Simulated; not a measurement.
**What a change does: single-point calculation on WSe3**

System: WSe3 (P6₃/mmc, 8 atoms in the cell).
Method of the first run: DFT PBE, scalar-relativistic, plane waves, PAW, spin-polarised.

The structure was made by a generator, so it may or may not be a known phase. Text and figures count atoms from 1; the logs count them from 0 in places.

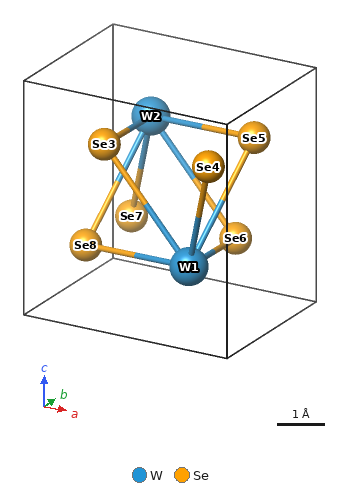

Fig. 1: The input geometry (ball-and-stick view of the cell of the calculation, seen slightly off an axis; atoms are numbered from 1 in the order of the input).

## Input, the first run
```yaml
crystal:
  lattice:
    - [6.42566025, 0.0, 0.0]
    - [-3.21283013, 5.56478502, 0.0]
    - [0.0, 0.0, 5.12046919]
  atoms:
    - { symbol: W, position: [0.66666667, 0.33333333, 0.25] }
    - { symbol: W, position: [0.33333333, 0.66666667, 0.75] }
    - { symbol: Se, position: [0.32515001, 0.16257501, 0.75] }
    - { symbol: Se, position: [0.83742499, 0.16257501, 0.75] }
    - { symbol: Se, position: [0.83742499, 0.67484999, 0.75] }
    - { symbol: Se, position: [0.67484999, 0.83742499, 0.25] }
    - { symbol: Se, position: [0.16257501, 0.83742499, 0.25] }
    - { symbol: Se, position: [0.16257501, 0.32515001, 0.25] }
basis:
  ecutwfc: 420
kpoints:
  mp_grid: { grid: [3, 3, 4] }
hamiltonian:
  xc: pbe
scf:
  occupations: { method: gaussian, width: 0.1 }
  lower_state_search: "off"
output:
  forces: true
  stress: true
  eigenvalues: true
  populations: true
magnetization:
  spin_polarized: true
```

Command:
```bash
dft run input.yaml --threads 1 --pin off --max-ram 2560MiB --backend cpu --events-out ev --progress --plain --runs-dir out
```

Hardware: 1 thread of Arm Neoverse V2, 24 GiB of memory available, shared host.

## Output, shortened to warnings, some set-up lines, iterations and results (the first run)
```
Basis set: ecut = 420 eV, 3605 PW (Γ), exchange–correlation on 90×90×72 points (8 copies of the dense FFT grid, shifted against one another)
Symmetry: 24 space group operations
k-points: 9 of 36
Initial density: superposition of atomic densities (chi_scale 0.1, normalization cell, long waves kept (reshape's long-wave potential 0.01 eV rms))
[...]
SCF iter   1: F=—  HF=-53574.708900 eV  |F-HF|=—  |Δ(HF+E_count)|=         —  Δρ=1.07e-2 (↑1.07e-2 ↓1.07e-2)  dr2=1.55e0  dr2_m=0.00e0  M=0.000 μB ∫|m|=0.000 μB  β_m=0.30  …
SCF iter   2: F=—  HF=-53564.591806 eV  |F-HF|=—  |Δ(HF+E_count)|=    1.01e1  Δρ=6.13e-2 (↑6.13e-2 ↓5.57e-2)  dr2=1.09e0  dr2_m=5.65e0  M=13.062 μB ∫|m|=13.255 μB  …
SCF iter   3: F=—  HF=-53572.936906 eV  |F-HF|=—  |Δ(HF+E_count)|=         —  Δρ=2.62e-2 (↑2.62e-2 ↓2.39e-2)  dr2=3.30e-1  dr2_m=9.92e-1  M=6.508 μB ∫|m|=6.577 μB  β_m=0.30  …
SCF iter   4: F=—  HF=-53573.443140 eV  |F-HF|=—  |Δ(HF+E_count)|=   5.06e-1  Δρ=2.12e-2 (↑2.12e-2 ↓1.92e-2)  dr2=2.28e-1  dr2_m=6.43e-1  M=5.857 μB ∫|m|=5.932 μB  β_m=0.57  …
SCF iter   5: F=—  HF=-53574.446342 eV  |F-HF|=—  |Δ(HF+E_count)|=    1.00e0  Δρ=6.64e-3 (↑6.64e-3 ↓5.77e-3)  dr2=7.71e-2  dr2_m=5.63e-2  M=3.093 μB ∫|m|=4.906 μB  β_m=0.76  …
[... 6 lines ...]
SCF iter  12: F=—  HF=-53574.566474 eV  |F-HF|=—  |Δ(HF+E_count)|=   1.80e-5  Δρ=5.80e-5 (↑5.80e-5 ↓4.08e-5)  dr2=1.31e-5  dr2_m=3.35e-6  M=1.810 μB ∫|m|=4.418 μB  β_m=0.99  …
SCF iter  13: F=—  HF=-53574.566480 eV  |F-HF|=—  |Δ(HF+E_count)|=   6.36e-6  Δρ=3.16e-5 (↑3.16e-5 ↓1.87e-5)  dr2=6.68e-6  dr2_m=6.62e-7  M=1.814 μB ∫|m|=4.406 μB  β_m=0.99  …
SCF iter  14: F=-53574.566481 eV  HF=-53574.566481 eV  |F-HF|=1.63e-9  |Δ(HF+E_count)|=   6.19e-7  Δρ=4.46e-6 (↑3.11e-6 ↓4.46e-6)  dr2=6.69e-8  dr2_m=1.82e-8  M=1.812 μB …
SCF iter  15: F=-53574.566481 eV  HF=-53574.566481 eV  |F-HF|=3.50e-8  |Δ(HF+E_count)|=   7.53e-8  Δρ=1.72e-6 (↑1.72e-6 ↓1.19e-6)  dr2=4.45e-8  dr2_m=8.01e-10  M=1.811 μB …
SCF 1 converged in 15 iterations: F = -53574.566481 eV  dr2 = 4.45e-8
SCF converged after 15 iterations
Magnetization: 1.8113 μB (62.9057 up, 61.0943 down)
Absolute magnetization: 4.3474 μB (∫|ρ↑−ρ↓|, with the PAW one-centre terms)
Spin contamination: 0.5462 ħ² per cell (⟨S²⟩ above its minimum at these occupations)
Per-site moments (μB) at R_I (Å): [(1.3244779554486574, 1.3152590197935823), (1.3244779554486577, 1.315259019793582), (-0.1945367793305527, 1.2927565513630448), (-0.19453677933055233, 1.2927565513630448), (-0.1945367793305528, 1.2927565513630448), (-0.19453677933055252, 1.2927565513630448), …
Free energy (F): -53574.566481 eV
Harris-Foulkes:  -53574.566481 eV  (|F-HF|=3.50e-8)
Internal energy: -53574.538117 eV  (E = F + TS)
E sigma→0 (E₀):  -53574.552299 eV
Entropy (-TS):   -0.028364 eV (-3.545 meV/atom)
Fermi energy:    10.936791 eV
--- Per-component energies (eV) ---
  E_band       = -2566.975105
  E_kinetic    = 1572.754313
  E_local      = -14954.202210  (includes V_loc(G=0)·N_el)
  E_nonlocal   = -3558.563315
  E_hartree    = 7182.113926
  E_xc         = -1139.458800
  E_vxc        = -1040.807715  (∫ρ·V_xc dr)
  E_paw        = -28599.559854  (= ΣΔE_a)
  E_vpaw       = 1049.620397  (= ΣTr[D̂ρ^β])
  E_aug_tail   = -0.003669  (compensation charges beyond the density's cutoff)
  E_ewald      = -14077.618509
  E_smearing   = -0.028364  (= −TS)
  E_closure    = 0.000000  (closes the sum)
  Σ components = -53574.566481   (vs F -53574.566481, Δ=0.00e0)
--- Forces (eV/Å), atoms counted from 1 ---
  atom   1  W     -0.00000000     0.00000000     0.00000000
  atom   2  W      0.00000000    -0.00000000    -0.00000000
  atom   3  Se     1.63378975     0.94326895     0.00000000
  atom   4  Se    -1.63378975     0.94326895     0.00000000
  atom   5  Se     0.00000000    -1.88653791    -0.00000000
  atom   6  Se    -1.63378975    -0.94326895    -0.00000000
  atom   7  Se     1.63378975    -0.94326895    -0.00000000
  atom   8  Se    -0.00000000     1.88653791     0.00000000
  max |Σ_I F_I| component: 9.02e-17 eV/Å
--- Stress (GPa, compression-positive) ---
      -12.304000       0.000000       0.000000
       -0.000000     -12.304000      -0.000000
        0.000000      -0.000000     -18.494543
  P = ⅓ Tr σ = -14.3675 GPa (-143.675 kbar)
--- Löwdin populations: 8 sites ---
  site symbol       q [e]    m [muB]
     0      W     13.3907     1.5842
     1      W     13.3907     1.5842
     2     Se     16.1261    -0.2322
     3     Se     16.1261    -0.2322
     4     Se     16.1261    -0.2322
     5     Se     16.1261    -0.2322
     6     Se     16.1261    -0.2322
     7     Se     16.1261    -0.2322
  spilling = 0.003728 (of n_electrons = 124.000000)
```

For the second run the input was changed thus:
```diff
-  populations: true
-magnetization:
-  spin_polarized: true
```

Predict how the results change.

With the same functional and potentials, the second run lies 6.5 meV per atom higher. The pressure goes from −14.37 to −15.59 GPa. The SCF takes 7 iterations against 15. On the same kind of shared host the second run took about 0.31 times as long. The two runs start from different initial densities, which also moves the count.

## Output, shortened to warnings, some set-up lines, iterations and results (the second run)
```
Basis set: ecut = 420 eV, 3605 PW (Γ), exchange–correlation on 90×90×72 points (8 copies of the dense FFT grid, shifted against one another)
Symmetry: 24 space group operations
k-points: 9 of 36
Initial density: superposition of atomic densities (neutral atoms: chi_scale 0, normalization atom), corrected by the library's trained network
[...]
SCF iter   1: F=—  HF=-53574.537424 eV  |F-HF|=—  |Δ(HF+E_count)|=         —  Δρ=9.58e-3  dr2=3.24e-1  ethr=1.77e-3  ⟨swp⟩=5.8  Hψ=2575  notcnv=0
SCF iter   2: F=—  HF=-53574.516969 eV  |F-HF|=—  |Δ(HF+E_count)|=   2.05e-2  Δρ=4.35e-3  dr2=6.91e-2  ethr=2.61e-4  ⟨swp⟩=1.0  Hψ=783  notcnv=0
SCF iter   3: F=—  HF=-53574.514073 eV  |F-HF|=—  |Δ(HF+E_count)|=   2.90e-3  Δρ=7.05e-4  dr2=7.31e-4  ethr=5.57e-5  ⟨swp⟩=1.4  Hψ=658  notcnv=0
SCF iter   4: F=—  HF=-53574.514376 eV  |F-HF|=—  |Δ(HF+E_count)|=   3.03e-4  Δρ=1.33e-4  dr2=4.34e-5  ethr=5.89e-7  ⟨swp⟩=2.0  Hψ=809  notcnv=0
SCF iter   5: F=—  HF=-53574.514287 eV  |F-HF|=—  |Δ(HF+E_count)|=   8.91e-5  Δρ=5.22e-5  dr2=1.27e-5  ethr=3.50e-8  ⟨swp⟩=2.0  Hψ=1186  notcnv=0
SCF iter   6: F=—  HF=-53574.514281 eV  |F-HF|=—  |Δ(HF+E_count)|=   6.41e-6  Δρ=2.53e-5  dr2=1.69e-6  ethr=1.02e-8  ⟨swp⟩=2.0  Hψ=1173  notcnv=0
SCF iter   7: F=-53574.514281 eV  HF=-53574.514281 eV  |F-HF|=2.06e-8  |Δ(HF+E_count)|=   6.15e-7  Δρ=5.14e-6  dr2=6.05e-8  ethr=8.06e-11  ⟨swp⟩=7.2  Hψ=2802  notcnv=0
SCF 1 converged in 7 iterations: F = -53574.514281 eV  dr2 = 6.05e-8
SCF converged after 7 iterations
Free energy (F): -53574.514281 eV
Harris-Foulkes:  -53574.514281 eV  (|F-HF|=2.06e-8)
Internal energy: -53574.469794 eV  (E = F + TS)
E sigma→0 (E₀):  -53574.492037 eV
Entropy (-TS):   -0.044487 eV (-5.561 meV/atom)
Fermi energy:    10.866599 eV
--- Per-component energies (eV) ---
  E_band       = -2570.032882
  E_kinetic    = 1570.504400
  E_local      = -14949.967941  (includes V_loc(G=0)·N_el)
  E_nonlocal   = -3558.249314
  E_hartree    = 7178.872734
  E_xc         = -1138.291141
  E_vxc        = -1039.260461  (∫ρ·V_xc dr)
  E_paw        = -28599.716354  (= ΣΔE_a)
  E_vpaw       = 1049.193548  (= ΣTr[D̂ρ^β])
  E_aug_tail   = -0.003669  (compensation charges beyond the density's cutoff)
  E_ewald      = -14077.618509
  E_smearing   = -0.044487  (= −TS)
  E_closure    = -0.000000  (closes the sum)
  Σ components = -53574.514281   (vs F -53574.514281, Δ=0.00e0)
--- Forces (eV/Å), atoms counted from 1 ---
  atom   1  W     -0.00000000     0.00000000     0.00000000
  atom   2  W      0.00000000    -0.00000000    -0.00000000
  atom   3  Se     1.64679891     0.95077980     0.00000000
  atom   4  Se    -1.64679891     0.95077979     0.00000000
  atom   5  Se     0.00000000    -1.90155959    -0.00000000
  atom   6  Se    -1.64679891    -0.95077980    -0.00000000
  atom   7  Se     1.64679891    -0.95077979    -0.00000000
  atom   8  Se    -0.00000000     1.90155959     0.00000000
  max |Σ_I F_I| component: 5.30e-16 eV/Å
--- Stress (GPa, compression-positive) ---
      -13.592171      -0.000000       0.000000
       -0.000000     -13.592171      -0.000000
        0.000000      -0.000000     -19.595964
  P = ⅓ Tr σ = -15.5934 GPa (-155.934 kbar)
```

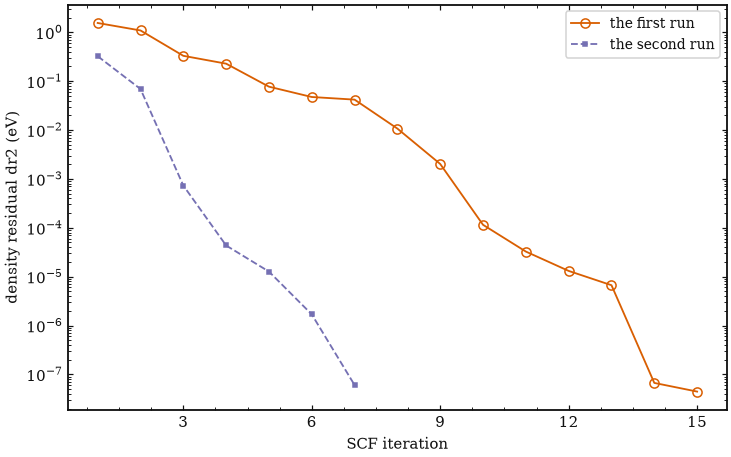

Fig. 2: Convergence of the two runs: density residual dr2 against the SCF iteration. The first run takes 15 iterations in all, and the second run takes 7.

## The two runs side by side

```csv
quantity,the first run,the second run
outcome,converged,converged
free energy per atom (eV),−6696.8208,−6696.8143
"energy per atom, smearing taken to zero (eV)",−6696.8190,−6696.8115
gap on the mesh (eV),0.00,0.00
net moment of the cell (μB),1.81,–
absolute moment of the cell (μB),4.35,–
pressure (GPa),−14.37,−15.59
largest force (eV/Å),1.887,1.902
SCF iterations,15,7
irreducible k-points,9,9
plane waves at Γ,3605,3605
wall time (shared host),23 s,7.2 s
```

For both runs: Spin–orbit coupling is left out, which matters for W. For the first run: Warnings: spin is on but no starting moments are given. The cell is under a tension of 14.4 GPa at this level, so it is not at its equilibrium volume. For the second run: The cell is under a tension of 15.6 GPa at this level, so it is not at its equilibrium volume.
